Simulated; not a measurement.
# AlAu (Pm-3m): from the cell to its phonons

Aim: the phonons of AlAu (Pm-3m) at a cell relaxed beforehand at this level. After the zone centre comes a 4×4×4 q mesh on a 12×12×12 k mesh.

Method: DFT LDA, scalar-relativistic, plane waves, norm-conserving pseudopotentials.

## Step 1: Set-up

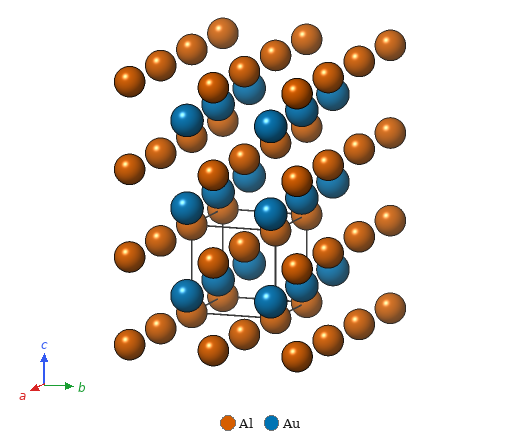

The starting structure, seen slightly off an axis (aluminium orange, gold blue). 3×2×3 cells are drawn. Some periodic images of atoms are drawn too.

## Step 2: Modes at Γ

The cell comes from relaxations at this level that are not shown. The zone centre comes first: it holds the modes that light can see, as far as symmetry allows. No field response is asked, since the mesh shows no gap.

Input file input.yaml:

```yaml
crystal:
  lattice:
    - [3.1472634365, 0.0, 0.0]
    - [0.0, 3.1472634365, 0.0]
    - [0.0, 0.0, 3.1472634365]
  atoms:
    - { symbol: Al, position: [0.0, 0.0, 0.0] }
    - { symbol: Au, position: [0.5, 0.5, 0.5] }
kpoints:
  mp_grid: { grid: [12, 12, 12] }
hamiltonian:
  xc: lda
  pseudopotentials: { kind: nc }
scf:
  occupations: { method: methfessel_paxton, width: 0.15 }
output:
  eigenvalues: true
phonons:
  method: dfpt
```

Launch:

```sh
dft run input.yaml --threads 4 --pin off --max-ram 7168MiB --backend cpu --events-out ev --progress --plain --runs-dir out
```

What it wrote:

```text
Engine: dft, aarch64-unknown-linux-gnu
Pseudopotentials: kind: nc
Pseudopotential: Al, nc, valence charge 3, recommended cutoff 598.650497 eV (normal), Al.nc.paw (PseudoDojo's, or run here from an input of PseudoDojo's: the run reads no file of this project's for it)
Pseudopotential: Au, nc, valence charge 19, recommended cutoff 1034.032677 eV (normal), Au.nc.paw (PseudoDojo's, or run here from an input of PseudoDojo's: the run reads no file of this project's for it)
Functional definition: SPW92
  exchange = slater_x
  correlation = pw_c
Crystal: 2 atoms, lattice volume = 31.174 Å³
Basis set: ecut = 1034.032677 eV, 2373 PW (Γ), exchange–correlation on 72×72×72 points (8 copies of the dense FFT grid, shifted against one another)
Bands: 15, of which v1, the nominal top of the filled ones, is band 11 counted from 1 (10 counted from 0)
Symmetry: 48 space group operations
k-points: 196 of 1728 (irreducible under 8 space group operations, time reversal used)
Non-local potential: Al, projectors of the file, l = 0: 2, l = 1: 2, l = 2: 2
Non-local potential: Au, projectors of the file, l = 0: 2, l = 1: 2, l = 2: 2, l = 3: 1
Initial density: superposition of atomic densities (chi_scale 0.1, normalization cell, long waves kept (reshape's long-wave potential 0.00 eV rms))
Initial wavefunctions: pseudopotential atomic-orbital guess
Functional: x = slater, c = lda
SCF iter   1: F=—  HF=-4081.408630 eV  |F-HF|=—  |Δ(HF+E_count)|=         —  Δρ=1.17e-1  dr2=5.10e0  ethr=3.10e-3  ⟨swp⟩=7.2  Hψ=19035  notcnv=0
preconditioner: auto → none  [metal: Δε(μ)=0.020 eV  Ē_g=9.695 eV  σ=0.150 eV  W_gap=0.11  n_scr=6 (ndim 8)  ℏωp=24.9 eV  f_vac=0.000  D(μ)=0.73/eV (n_scr^D=6)  sad-step TF]
SCF iter   2: F=—  HF=-4080.165336 eV  |F-HF|=—  |Δ(HF+E_count)|=    1.24e0  S|Δr|=    0.00e0  Δρ=3.29e-2  dr2=2.96e-1  ethr=3.10e-3  ⟨swp⟩=4.4  Hψ=8087  notcnv=0  defer=10
SCF iter   3: F=—  HF=-4080.080705 eV  |F-HF|=—  |Δ(HF+E_count)|=   8.46e-2  S|Δr|=    0.00e0  Δρ=9.07e-3  dr2=1.83e-2  ethr=1.35e-3  ⟨swp⟩=2.0  Hψ=4597  notcnv=0  defer=10
SCF iter   4: F=—  HF=-4080.075357 eV  |F-HF|=—  |Δ(HF+E_count)|=   5.35e-3  S|Δr|=    0.00e0  Δρ=1.00e-3  dr2=1.37e-4  ethr=8.31e-5  ⟨swp⟩=2.2  Hψ=4416  notcnv=0  defer=8
SCF iter   5: F=—  HF=-4080.075341 eV  |F-HF|=—  |Δ(HF+E_count)|=   1.55e-5  S|Δr|=    0.00e0  Δρ=1.02e-4  dr2=2.44e-6  ethr=6.21e-7  ⟨swp⟩=2.2  Hψ=5657  notcnv=0  defer=8
SCF iter   6: F=—  HF=-4080.075339 eV  |F-HF|=—  |Δ(HF+E_count)|=   1.72e-6  S|Δr|=    0.00e0  Δρ=3.05e-5  dr2=1.22e-7  ethr=1.11e-8  ⟨swp⟩=2.8  Hψ=4995  notcnv=0  defer=8
SCF iter   7: F=—  HF=-4080.075339 eV  |F-HF|=—  |Δ(HF+E_count)|=   2.69e-8  S|Δr|=    0.00e0  Δρ=4.68e-6  dr2=7.57e-9  ethr=5.56e-10  ⟨swp⟩=2.1  Hψ=4337  notcnv=0  defer=8
SCF iter   8: F=—  HF=-4080.075339 eV  |F-HF|=—  |Δ(HF+E_count)|=   1.71e-9  S|Δr|=    0.00e0  Δρ=7.14e-7  dr2=1.92e-10  ethr=3.44e-11  ⟨swp⟩=2.3  Hψ=4502  notcnv=0  defer=8
SCF iter   9: F=-4080.075339 eV  HF=-4080.075339 eV  |F-HF|=9.09e-13  |Δ(HF+E_count)|=  3.59e-11  S|Δr|=    0.00e0  Δρ=4.42e-8  dr2=7.73e-13  ethr=1.00e-12  ⟨swp⟩=12.2  Hψ=21903  notcnv=0
SCF 1 converged in 9 iterations: F = -4080.075339 eV  dr2 = 7.73e-13
DFPT response loops at Γ: preconditioner auto → Kerker (q_TF=auto, 2.574 Å⁻¹) (partly filled bands, converged f_vac=0.002); β = 1.00, the filter's whole step (`scf.mixing.beta` (0.50) is not read by the response loops under this deck's `scf.mixing.preconditioner`; to damp them name `kerker` or `kerker_dos`, under which they read `scf.mixing.beta`, and type it under 1.00, their step now; both keys bind the ground state too); Broyden in place of MSR1
SCF converged after 9 iterations
Stability not checked: this state was not tested for a lower state beside it, because cold or Methfessel-Paxton smearing, or corrected tetrahedra, fill the levels in a way that the test cannot read (fill_not_monotonic; see scf.lower_state_search)
Free energy (F): -4080.075339 eV
Harris-Foulkes:  -4080.075339 eV  (|F-HF|=9.09e-13)
Internal energy: -4080.075713 eV  (E = F + TS)
E sigma→0 (E₀):  -4080.075433 eV
Entropy (-TS):   0.000373 eV (0.187 meV/atom)
Fermi energy:    16.453250 eV
--- Per-component energies (eV) ---
  E_band       = -284.917033
  E_kinetic    = 1178.123037
  E_local      = -3013.042576  (includes V_loc(G=0)·N_el)
  E_nonlocal   = 72.992884
  E_hartree    = 1007.955721
  E_xc         = -715.396332
  E_vxc        = -538.901862  (∫ρ·V_xc dr)
  E_ewald      = -2610.708446
  E_smearing   = 0.000373  (= −TS)
  E_closure    = -0.000000  (closes the sum)
  Σ components = -4080.075339   (vs F -4080.075339, Δ=0.00e0)
--- Band table (eV; the first three rows and the last of 196) ---
  k-point 0: bands = [... 7 lower, 11.4687, 11.4687, 11.4687, 19.2442, 19.2442, 19.2442, 23.6888, 24.0568]
  k-point 1: bands = [... 7 lower, 11.3881, 11.3881, 11.4773, 18.3772, 19.4344, 19.4344, 23.8890, 23.9096]
  k-point 2: bands = [... 7 lower, 11.1806, 11.1806, 11.5010, 16.7787, 19.9707, 19.9707, 23.5207, 24.0655]
  k-point 195: bands = [... 7 lower, 12.4781, 12.4781, 16.0712, 17.1571, 17.1571, 17.1571, 18.7690, 20.3177]
--- Phonons (Γ-DFPT): 2 representative perturbations + reference, on 196 of 1728 k-points (Σ response iterations 7) ---
  k mesh reduced under 8 symmetry operations, with k and −k counted as one. Each operation leaves every solved perturbation unchanged. A smaller set is not used because it would not reduce the number of displacements times k-points to solve
  ASR residual: 3.131e-5 → 0.000e0 eV/Å²; symmetrization residual: 8.935e-6 eV/Å²
  ASR residual per site (eV/Å²): 6.55e-6 3.13e-5
  Γ frequencies (cm⁻¹): 0.00 0.00 0.00 159.48 159.48 159.48
  non-analytic LO–TO correction: not included (Born effective charges unavailable; polar crystals: no LO–TO splitting at Γ)
```

Run time: 28 s. Hardware: 4 threads of Arm Neoverse V1, shared host; peak memory 0.99 GiB.

The column dr2 measures how far the density is from self-consistency, as an energy; F and HF (Harris–Foulkes) agree once it is small.

Numbers from this step:

* volume per atom: 15.59 Å³
* gap on the k-mesh: 0 eV
* sum-rule residual before enforcement: 3.13e-5 eV/Å²
* point group: m-3m
* highest optical mode at the zone centre (no LO-TO term): 159.5 cm⁻¹
* lowest optical zone-centre mode: 159.5 cm⁻¹

Patterns of degenerate modes are one choice out of their space. The modes at Γ (shares of kinetic energy by element, %):

| mode | frequency (cm⁻¹) | symmetry | Al % | Au % |
| --- | --- | --- | --- | --- |
| 1 | 0.0 | acoustic | 12 | 88 |
| 2 | 0.0 | acoustic | 12 | 88 |
| 3 | 0.0 | acoustic | 12 | 88 |
| 4 | 159.5 | T1u | 88 | 12 |
| 5 | 159.5 | T1u | 88 | 12 |
| 6 | 159.5 | T1u | 88 | 12 |

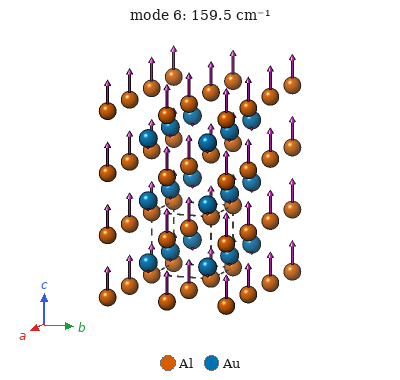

Displacement patterns of mode 6 at Γ; arrows are exaggerated. 3×2×3 cells are drawn. Some periodic images of atoms are drawn too.

Before it was imposed, the acoustic sum rule was missed by 3.1e-5 eV/Å². Small misses are needed for a sound result but don't prove that mesh and cutoff are converged. The lowest optical mode is real, 159 cm⁻¹.

## Step 3: Response at finite wavevector

Stability and thermal properties need the whole zone. Linear response on a 4×4×4 q mesh gives force constants as far as a supercell of that size would.

Changes to input.yaml since step 2:

```diff
@@ -19 +19,8 @@
   method: dfpt
+  qmesh: [4, 4, 4]
+  temperatures: { t_max: 1000, t_step: 50 }
+  qpath:
+    path:
+      - [[0.0, 0.0, 0.0], [0.0, 0.5, 0.0], [0.5, 0.5, 0.0], [0.0, 0.0, 0.0], [0.5, 0.5, 0.5], [0.0, 0.5, 0.0]]
+      - [[0.5, 0.5, 0.5], [0.5, 0.5, 0.0]]
+    npoints: 10
```

What it wrote:

```text
[...]
Crystal: 2 atoms, lattice volume = 31.174 Å³
Basis set: ecut = 1034.032677 eV, 2373 PW (Γ), exchange–correlation on 72×72×72 points (8 copies of the dense FFT grid, shifted against one another)
Bands: 15, of which v1, the nominal top of the filled ones, is band 11 counted from 1 (10 counted from 0)
[... 1 set-up line as in the run before ...]
k-points: 84 of 1728
[...]
SCF iter   1: F=—  HF=-4081.408588 eV  |F-HF|=—  |Δ(HF+E_count)|=         —  Δρ=1.17e-1  dr2=5.10e0  ethr=3.10e-3  ⟨swp⟩=7.2  Hψ=8164  notcnv=0
[...]
SCF iter   9: F=-4080.075339 eV  HF=-4080.075339 eV  |F-HF|=1.82e-12  |Δ(HF+E_count)|=  2.68e-11  S|Δr|=    0.00e0  Δρ=4.65e-8  dr2=9.43e-13  ethr=1.00e-12  ⟨swp⟩=12.3  Hψ=9367  notcnv=0
SCF 1 converged in 9 iterations: F = -4080.075339 eV  dr2 = 9.43e-13
[...]
iter 1 solved again at ethr=1.49e-7 eV; its pass at ethr=3.10e-3 eV (dr2=3.28e-5 eV) is discarded
SCF iter   1: F=—  HF=-4080.075340 eV  |F-HF|=—  |Δ(HF+E_count)|=         —  Δρ=2.21e-6  dr2=1.14e-9  ethr=1.49e-7  ⟨swp⟩=5.3  Hψ=13686  notcnv=0
eigensolver tolerance schedule: the retry pair's looser diagonalisation over-reported the residual by 28892.58 of it (diagonalisation noise at an unbounded share of the residual, at the tolerance the schedule requests for it); recorded, not acted on — ethr = c·dr2/N_el stays at c = 1.0e-1
[...]
SCF iter   2: F=—  HF=-4080.075339 eV  |F-HF|=—  |Δ(HF+E_count)|=   5.73e-7  S|Δr|=    0.00e0  Δρ=2.63e-6  dr2=2.04e-9  ethr=5.17e-12  ⟨swp⟩=4.5  Hψ=3950  notcnv=0
[...]
SCF iter   7: F=-4080.075339 eV  HF=-4080.075339 eV  |F-HF|=5.46e-12  |Δ(HF+E_count)|=  6.82e-12  S|Δr|=    0.00e0  Δρ=1.62e-7  dr2=5.99e-12  ethr=1.00e-12  ⟨swp⟩=2.1  Hψ=3433  notcnv=0
SCF 2 converged in 7 iterations: F = -4080.075339 eV  dr2 = 5.99e-12
phonons: the bands overlap, so this run is a metal and interpolates without the dipole-dipole term. If the crystal is really an insulator or semiconductor, its LO-TO splitting is missing
NSCF: frozen V_eff on 84 k-points
WARN: eigensolver did not converge (k=79): 1 band(s) unlocked after 2 eigensolves, warm-restarted (20 sweeps on the last) at ethr=1.05e-12 eV (storage-precision floor; scheduled 1.00e-12 eV) (lowest unlocked band 14, counted from 0; max residual 1.59e-5 eV among the unlocked bands, 1.59e-5 eV over every band; other slots of this pass that fall short are told together in one closing line; warning suppressed until the next SCF loop or pass starts)
[...]
DFPT response loops at q = (0, 0, 0) (fractional): preconditioner auto → Kerker (q_TF=auto, 2.574 Å⁻¹) (partly filled bands, converged f_vac=0.002); β = 1.00, the filter's whole step (`scf.mixing.beta` (0.50) is not read by the response loops under this deck's `scf.mixing.preconditioner`; to damp them name `kerker` or `kerker_dos`, under which they read `scf.mixing.beta`, and type it under 1.00, their step now; both keys bind the ground state too); Broyden in place of MSR1
[...]
SCF converged after 9 iterations
[...]
Free energy (F): -4080.075339 eV
[...]
Internal energy: -4080.075713 eV  (E = F + TS)
E sigma→0 (E₀):  -4080.075433 eV
Entropy (-TS):   0.000373 eV (0.187 meV/atom)
Fermi energy:    16.453250 eV
[...]
--- Band table (eV; the first three rows and the last of 84) ---
  k-point 0: bands = [... 7 lower, 11.4687, 11.4687, 11.4687, 19.2442, 19.2442, 19.2442, 23.6888, 24.0568]
  k-point 1: bands = [... 7 lower, 11.3881, 11.3881, 11.4773, 18.3772, 19.4344, 19.4344, 23.8890, 23.9096]
  k-point 2: bands = [... 7 lower, 11.1806, 11.1806, 11.5010, 16.7787, 19.9707, 19.9707, 23.5207, 24.0655]
  k-point 83: bands = [... 7 lower, 12.4781, 12.4781, 16.0712, 17.1571, 17.1571, 17.1571, 18.7690, 20.3177]
--- Phonons (Γ-DFPT): 2 representative perturbations + reference (Σ response iterations 5) ---
  ASR residual: 2.231e-5 → 0.000e0 eV/Å²; symmetrization residual: 1.027e-5 eV/Å²
  ASR residual per site (eV/Å²): 7.48e-6 2.23e-5
  Γ frequencies (cm⁻¹): 0.00 0.00 0.00 159.48 159.48 159.48
--- Phonons (arbitrary-q DFPT): 10 irreducible q on the 4×4×4 mesh ---
  q = [0.0000, 0.0000, 0.0000] (star 1, of the zone-centre solve; hermiticity 9.25e-6, symmetrization 1.96e-14): -0.00 0.00 0.00 159.48 159.48 159.48
  q = [0.0000, 0.0000, 0.2500] (star 6, 4 solved perturbations in 1848 linear systems a pass and spin channel, the states on 588 of 1728 k-point pairs; hermiticity 3.13e-7, symmetrization 1.04e-12, the responses' own estimated error 1.2e-4 eV/Å²): 20.34 20.34 68.10 175.96 175.96 231.95
[...]
q = [0.0000, 0.2500, -0.5000] (star 12, 6 solved perturbations on 588 of 1728 k-point pairs; hermiticity 1.91e-6, symmetrization 8.23e-14, the responses' own estimated error 1.1e-4 eV/Å²): 18.02 51.26 53.94 177.62 221.26 266.50
[...]
sum rule: each row above includes the acoustic sum rule's correction from the zone centre's row sums; it moved no ω² by more than (0.27 cm⁻¹)²
  mesh force constants: q→R imaginary residual 4.54e-18; ASR residual 2.231e-5 → 0.000e0 eV/Å²; symmetrization residual 4.441e-15 eV/Å²
  interpolated dispersion: 62 rows × 6 modes
  density of states and harmonic sums: on the 20×20×20 q-mesh, interpolated from the force constants of a 4×4×4 supercell (no non-analytic term)
  largest difference from the sums on the solved wave vectors: F 3.96e-2 eV, S 4.79e-5 and C_V 8.80e-6 eV/K
  zero-point energy: 0.047117 eV/cell   skipped modes (ω ≤ 0): 104, of them read as no rigid motion or as one in doubt: 101 (2.791e-1 modes/cell left out, lowest -46.70 cm⁻¹)   left out of the sums: 4.66e-2 of the cell's modes: C_V's classical limit lies that fraction below 3 k_B per atom; for a crystal, a wire or a layer, F and S can be off by more, and a phonons.interpolated_qmesh denser along its periods is the remedy for the sampling
```

Elapsed: 7.3 min, on 4 threads; peak memory 3.3 GiB.

Numbers from this step:

| Quantity | Value |
| --- | --- |
| sum-rule residual before enforcement | 2.23e-5 eV/Å² |
| lowest frequency on the path | -46.70 cm⁻¹ |
| highest frequency on the path or at a solved wavevector | 286.8 cm⁻¹ |
| lowest mode on the q mesh (acoustic modes at Γ apart) | -46.7 cm⁻¹ |

Frequencies (cm⁻¹) solved at each irreducible wavevector; negative means imaginary. Frequencies by wavevector, by row:

| q in reciprocal lattice units | star | mode 1 | mode 2 | mode 3 | mode 4 | mode 5 | mode 6 |
| --- | --- | --- | --- | --- | --- | --- | --- |
| 0 0 0 | 1 | 0 | 0 | 0 | 159.5 | 159.5 | 159.5 |
| 0 0 0.25 | 6 | 20.3 | 20.3 | 68.1 | 176 | 176 | 231.9 |
| 0 0 -0.5 | 3 | 30.4 | 30.4 | 86.2 | 183.9 | 183.9 | 286.8 |
| 0 0.25 0.25 | 12 | -6 | 20.8 | 70.8 | 177.8 | 209.8 | 249.2 |
| 0 0.25 -0.5 | 12 | 18 | 51.3 | 53.9 | 177.6 | 221.3 | 266.5 |
| 0 -0.5 -0.5 | 3 | -46.7 | -46.7 | -42.1 | 168.3 | 243.3 | 243.3 |
| 0.25 0.25 0.25 | 8 | 40.5 | 40.5 | 52.2 | 208.2 | 208.2 | 240.1 |
| 0.25 0.25 -0.5 | 12 | 33.5 | 37.7 | 54.2 | 206.8 | 214.4 | 249.7 |
| 0.25 -0.5 -0.5 | 6 | 30.9 | 30.9 | 57.4 | 201.4 | 235.2 | 235.2 |
| -0.5 -0.5 -0.5 | 1 | 66.3 | 66.3 | 66.3 | 218.9 | 218.9 | 218.9 |

Interpolated from a 4×4×4 q mesh. The phonon branches at the labelled points (cm⁻¹):

| point | branch 1 | branch 2 | branch 3 | branch 4 | branch 5 | branch 6 |
| --- | --- | --- | --- | --- | --- | --- |
| Γ | 0 | 0 | 0 | 160 | 160 | 160 |
| X | 30 | 30 | 86 | 184 | 184 | 287 |
| M | -47 | -47 | -42 | 168 | 243 | 243 |
| Γ | 0 | 0 | 0 | 160 | 160 | 160 |
| R | 66 | 66 | 66 | 219 | 219 | 219 |
| X | 30 | 30 | 86 | 184 | 184 | 287 |
| jump to R | 66 | 66 | 66 | 219 | 219 | 219 |
| M | -47 | -47 | -42 | 168 | 243 | 243 |

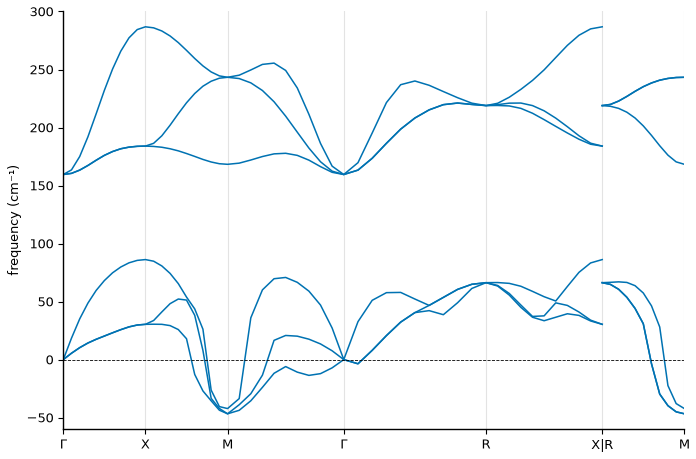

Phonon branches along the path.

Tetrahedra on a 20×20×20 mesh, mean over bins of 5 cm-1. Interpolated from a 4×4×4 q mesh. Table of phonon density of states by wavenumber; read off at these points:

| wavenumber (cm⁻¹) | phonon density of states (1/cm⁻¹/cell) |
| --- | --- |
| -40.0 | 0.00339 |
| -20.0 | 0.00579 |
| 0.0 | 0.00924 |
| 20.0 | 0.0378 |
| 32.5 | 0.0649 |
| 40.0 | 0.0490 |
| 52.5 | 0.0417 |
| 60.0 | 0.0374 |
| 80.0 | 0.00542 |
| 100.0 | 0 |
| 120.0 | 0 |
| 140.0 | 0 |
| 160.0 | 0.00110 |
| 180.0 | 0.0458 |
| 182.5 | 0.053 |
| 200.0 | 0.0283 |
| 220.0 | 0.0309 |
| 222.5 | 0.0328 |
| 240.0 | 0.0299 |
| 260.0 | 0.0183 |
| 280.0 | 0.00463 |

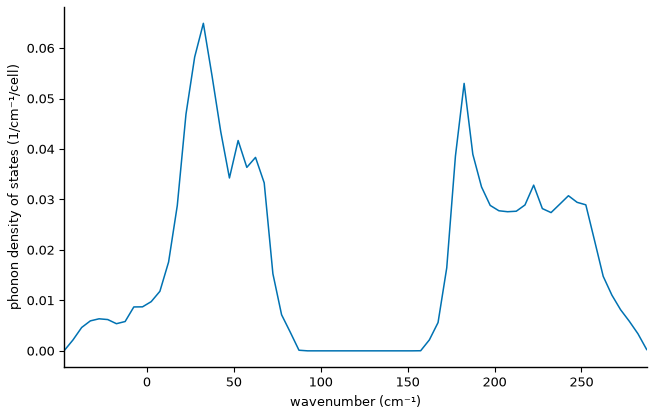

Phonon density of states, plotted against wavenumber.

The partial phonon density of states has structure finer than the step of the table below, so its rows give means over 20 cm⁻¹, whole bins alone (the curve runs from -55.7 to 304 cm⁻¹). Peaks (cm⁻¹: height): Al 182.2: 0.0485, 204.9: 0.0307, 250.2: 0.0313; Au 30.4: 0.0624.

Phonopy on the run's constants, 17x17x17 mesh, Gaussian sigma 2.6 cm-1. Interpolated from a 4×4×4 q mesh. Table of partial phonon density of states by wavenumber; means over each step; values in 1/cm⁻¹/cell:

| wavenumber (cm⁻¹) | Al | Au |
| --- | --- | --- |
| -40 | 3.0e-4 | 0.00340 |
| -20 | 5.7e-4 | 0.00708 |
| 0 | 5.6e-4 | 0.00628 |
| 20 | 0.00208 | 0.0362 |
| 40 | 0.00220 | 0.0475 |
| 60 | 9.4e-4 | 0.0352 |
| 80 | 1.9e-4 | 0.00747 |
| 100 | 0 | 1.2e-5 |
| 120 | 0 | 0 |
| 140 | 0 | 0 |
| 160 | 0.00249 | 2.0e-4 |
| 180 | 0.0348 | 0.00104 |
| 200 | 0.0278 | 0.00136 |
| 220 | 0.0274 | 0.00186 |
| 240 | 0.0275 | 0.00180 |
| 260 | 0.0184 | 5.4e-4 |
| 280 | 0.00461 | 4.2e-5 |

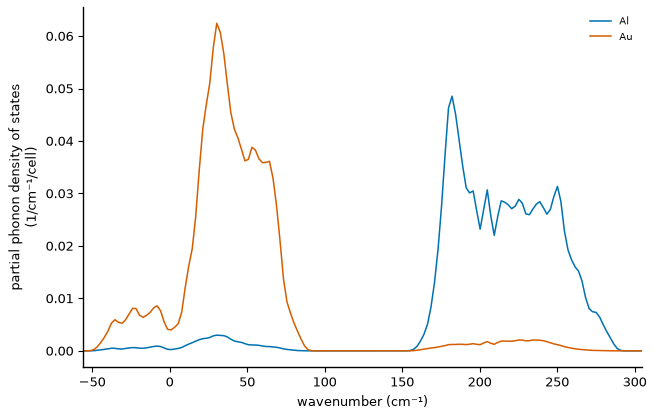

Partial phonon density of states, plotted against wavenumber.

Second derivatives of the energy by pair, one row for each kind of neighbour of each atom listed. Each entry sums the pair over the periodic images of the supercell that the q mesh stands for, and in a polar crystal it holds the long-range dipole part too. Force constants by pair, by row:

| atom | neighbour | distance (Å) | third of the trace (eV/Å²) | along the pair's line (eV/Å²) |
| --- | --- | --- | --- | --- |
| Al1 | itself | 0 | 4.519 | – |
| Al1 | Au | 2.726 | -0.3184 | -1.552 |
| Al1 | Al | 3.147 | -0.1198 | -0.7222 |
| Al1 | Al | 4.451 | -0.0731 | -0.2547 |
| Al1 | Au | 5.219 | 0.0175 | 0.0467 |
| Al1 | Al | 5.451 | -0.0676 | -0.2182 |
| Al1 | Al | 6.295 | -0.0275 | -0.0539 |
| Al1 | Au | 6.859 | -0.0029 | -0.022 |
| Al1 | Al | 7.037 | -0.0053 | 8.00e-4 |
| Au2 | itself | 0 | 2.8 | – |
| Au2 | Al | 2.726 | -0.3184 | -1.552 |
| Au2 | Au | 3.147 | -0.092 | -0.8613 |
| Au2 | Au | 4.451 | 0.0017 | -0.0033 |
| Au2 | Al | 5.219 | 0.0175 | 0.0467 |
| Au2 | Au | 5.451 | -0.0216 | 0.0181 |
| Au2 | Au | 6.295 | -0.1179 | -0.3685 |
| Au2 | Al | 6.859 | -0.0029 | -0.022 |
| Au2 | Au | 7.037 | 0.007 | 0.0323 |

Symmetry leaves 10 wavevectors to solve. The lowest mode among them, the acoustic zeros apart, lies at q = (0, -0.5, -0.5) and is imaginary, 46.7i cm⁻¹, so the energy falls along it.

## Step 4: Outcome

```
space group (within 0.01 Å)                             : Pm-3m
volume per atom                                         : 15.6 Å³
electronic character                                    : no gap on this mesh
highest optical mode at the zone centre (no LO-TO term) : 159 cm⁻¹
lowest optical zone-centre mode                         : 159 cm⁻¹
lowest mode on the q mesh (acoustic modes at Γ apart)   : -46.7 cm⁻¹
highest frequency on the path or at a solved wavevector : 287 cm⁻¹
imaginary modes on the 4×4×4 q mesh                     : yes
```

Modes are clearly imaginary (beyond 10i cm⁻¹) at 1 of the 10 irreducible wavevectors, most at q = (0, -0.5, -0.5) (46.7i cm⁻¹), so this structure is not a minimum of the energy. The optical modes at Γ form one degenerate level at 159 cm⁻¹. The highest mode in this list at Γ, 159.5 cm⁻¹, is mostly motion of Al (88 % of the kinetic energy). With no gap, or one that is small against the smearing, the frequencies hang on the k mesh and the smearing, most of all near Kohn anomalies. Spin-orbit coupling is left out, which can matter for the heavy elements here. A phonon run warned that its eigensolver left some bands unconverged in a pass. These are harmonic frequencies at zero temperature: anharmonic shifts, linewidths and thermal expansion are left out.

[Logs are printed without paths, hosts, clocks, repeated set-up lines and the standing remarks that a program may print on its own settings, such as how far it seeks lower states.]

[Hosts, paths, dates, database ids (printed as entryN), source tags and the programs' standing remarks are cut or masked in the printed files.]
